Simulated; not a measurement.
# CdSe (F-43m): band gap by G0W0 on HSE06

How far does one-shot GW move the HSE06 gap of CdSe (F-43m)?

Main program and level: unnamed code; HSE06, then G0W0 on it, plane waves, PAW.

**Experimental background.**

- Gap 1.69 ± 0.02 eV: direct gap from (alpha E)^2 extrapolation; spectroscopic ellipsometry; 300 K; film (fully relaxed MBE film, 304 nm) on GaAs(100) (“Band gap bowing of binary alloys: Experimental results compared to theoretical tight-binding supercell calculations for CdZnSe”, 2010, arxiv:1007.2297).

Most raw output is cut from this account.

In doubt: masses and optical values from hybrid runs of this build are listed as unsure (step 3), which bears on the screening that GW takes from such a start.

### Step 1. Starting point

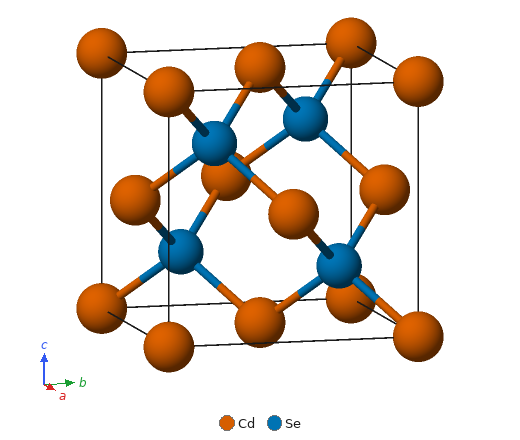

The starting structure, seen slightly off an axis (cadmium orange, selenium blue). This picture shows the conventional cell, with its axes. Bonds to atoms that aren't drawn are left out. Some periodic images of atoms are drawn too.

Geometry: measured lattice cell, ions relaxed with PBE; the structure entry is the Materials Project's. The runs that relaxed it are not among those shown.

### Step 2. The starting point: HSE06

HSE06 mixes in a quarter of exact exchange at short range. Exchange couples all pairs of k points, which makes a full band path dear, so levels are read on the mesh and at chosen points.

This step: DFT, HSE06, plane waves, PAW; PAW set soft_1.

Contents of input.yaml:

```yaml
crystal:
  lattice:
    - [0.0, 3.025, 3.025]
    - [3.025, 0.0, 3.025]
    - [3.025, 3.025, 0.0]
  atoms:
    - { symbol: Cd, position: [0.0, 0.0, 0.0] }
    - { symbol: Se, position: [0.75, 0.75, 0.75] }
kpoints:
  mp_grid: { grid: [4, 4, 4] }
  band_path:
    path:
      - [0.0, 0.0, 0.0]
      - [-0.5, -0.5, 0.0]
      - [-0.375, -0.375, 0.25]
      - [-0.375, 0.0, 0.375]
      - [0.0, 0.0, 0.5]
      - [-0.5, -0.25, 0.25]
    npoints: 1
hamiltonian:
  xc: hse06
  pseudopotentials: { kind: paw, paw: { folder: soft_1 } }
scf:
  occupations: { method: fixed }
  n_extra_bands: 4
output:
  eigenvalues: true
```

The run is started by

```sh
dft run input.yaml --threads 3 --pin off --max-ram 92160MiB --backend cuda --events-out ev --progress --plain --runs-dir out --devices 1 --max-vram 13GiB
```

Wall time 18 s (1 × NVIDIA H100 80GB HBM3 (shared by 6 runs) with 3 threads of AMD EPYC 7R13 (Zen 3), shared host); peak memory 1.1 GiB.

Numbers from this step:

* gap: 1.601 eV
* valence top at: Γ
* conduction bottom at: Γ
* least direct gap: 1.601 eV
* exact-exchange fraction: 0.25

The gap is direct, at Γ.

### Step 3. One-shot GW

Now the one-shot GW correction: screening in the RPA, then the self-energy of the levels asked for. This step takes PAW set soft_1 files.

This step: G0W0 on HSE06, plane waves, PAW; PAW set soft_1.

input.yaml, the sections that differ from step 2:

```yaml
kpoints:
  mp_grid: { grid: [4, 4, 4] }
scf:
  occupations: { method: fixed }
gw:
  n_empty_bands: 165
  ecut_chi: 120
  qp_bands: [v2, c2]
  qp_kpoints: band_edges
  screening: { model: contour_deformation }
# crystal, hamiltonian: as in step 2
# output: removed
```

It took 25 s on 1 × NVIDIA H100 80GB HBM3 (shared by 6 runs) with 3 threads; peak memory 1.3 GiB.

Numbers from this step:

```
bands summed                                 : 183
RPA ε∞ on this mesh (eigenvalues)            : 7.831, 7.831, 7.831
plane waves in the screening matrix          : 169
q-points in the mesh                         : 64
G0W0 gap on the mesh                         : 1.846 eV
k of the valence top                         : 0, 0, 0
k of the conduction bottom                   : 0, 0, 0
starting gap on the mesh                     : 1.601 eV
Z at the valence top                         : 0.7741
Z at the conduction bottom                   : 0.8015
least direct G0W0 gap on the computed points : 1.846 eV
```

The gap on the mesh goes from 1.60 eV to 1.85 eV, a correction of +0.25 eV. Between the two edge states, bare exchange in place of the xc potential would open the gap by 5.71 eV, and correlation takes back 5.46 eV.

Limits: finite bands, cutoff and mesh; no spin-orbit coupling. v1 is the top filled band, c1 the lowest empty one. The levels before and after the correction (eV, zero at the valence-band top of each column):

```csv
,conduction bottom,valence top
HSE06,1.60,0.00
G0W0,1.85,0.00
```

```csv
,level,occupation,energy (eV)
HSE06,Γ v2-v1,2,0.000
HSE06,Γ c1,0,1.601
HSE06,Γ c2,0,6.978
G0W0,Γ v2-v1,2,0.000
G0W0,Γ c1,0,1.846
G0W0,Γ c2,0,7.240
```

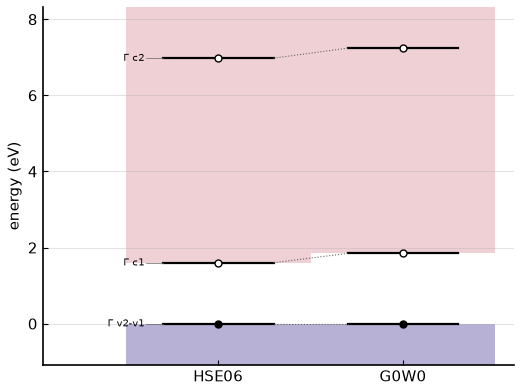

Levels before and after the correction. Shaded: valence and conduction bands. Filled marks are occupied levels, open marks empty ones.

Mean over the mesh in bins of 0.25 1/Å. Table of static inverse dielectric function, diagonal by length of q+G:

```csv
length of q+G (Å⁻¹),"static inverse dielectric function, diagonal"
0.48,0.277
0.82,0.362
0.96,0.422
1.24,0.487
1.53,0.568
1.78,0.631
1.98,0.679
2.25,0.733
2.51,0.773
2.74,0.805
3.00,0.836
3.25,0.862
3.46,0.881
3.73,0.902
4.02,0.921
4.26,0.934
4.51,0.946
4.75,0.955
4.99,0.963
5.25,0.971
5.52,0.976
```

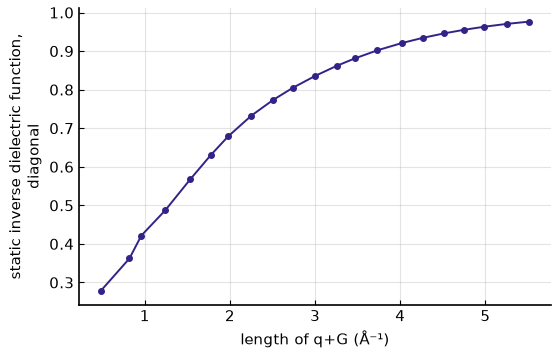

Static inverse dielectric function, diagonal against length of q+G.

The parts of the quasiparticle energy at the two band edges (eV; QP = start + Σx + Σc − Vxc):

```csv
run,edge,start,Σx,Σc,Vxc,Z,QP
G0W0,valence top,6.96,-19.89,1.80,-17.85,0.77,6.72
G0W0,conduction bottom,8.56,-8.45,-3.66,-12.11,0.80,8.56
```

For a hybrid start, Vxc holds its share of exact exchange.

### Step 4. Outcome

```
HSE06 gap            : 1.60 eV, direct
G0W0 gap on the mesh : 1.85 eV, from k = Γ to k = Γ
GW settings          : 4×4×4 mesh, 165 empty bands, screening to 120 eV, PAW set soft_1 files
known limits         : not at the basis limit; no spin-orbit coupling
```

What this shows: The correction moves the gap on the mesh from 1.60 eV to 1.85 eV (+0.25 eV): the valence edge shifts by −0.24 eV and the conduction edge by +0.005 eV on the run's own scale. Z is 0.77 and 0.80 at the edges, as usual for well-defined quasiparticles. Bands and cutoff are finite, so the gap is not at the basis limit. The miss can reach some tenths of an eV and take either sign; the mesh is an error of its own. Against experiment, by G0W0@HSE06: the direct gap of 1.85 eV lies +0.16 eV from the measured 1.69 ± 0.02 eV (direct, 300 K, on GaAs(100), 2010). An exciton line or allowed optical edge lies below the quasiparticle gap by the binding energy; a forbidden edge can push the onset above it. The calculation has static nuclei and no excitons; a measured gap holds zero-point and thermal motion, which mostly lowers it. The many-body steps are scalar-relativistic: spin-orbit coupling is not in them.

[Paths, hosts, dates, memory and timing lines, banners, echoed tables and standing remarks are left out of the program output.]

[Logs are printed without paths, hosts, clocks, repeated set-up lines and the standing remarks that a program may print on its own settings, such as how far it seeks lower states.]

[Runs of the session that timed out or met a known fault of the program may be left out.]

[Cells called generated may have been cut or substituted from an entry of the Crystallography Open Database or the Materials Project.]

[Hosts, paths, dates, database ids (printed as entryN), source tags and the programs' standing remarks are cut or masked in the printed files.]
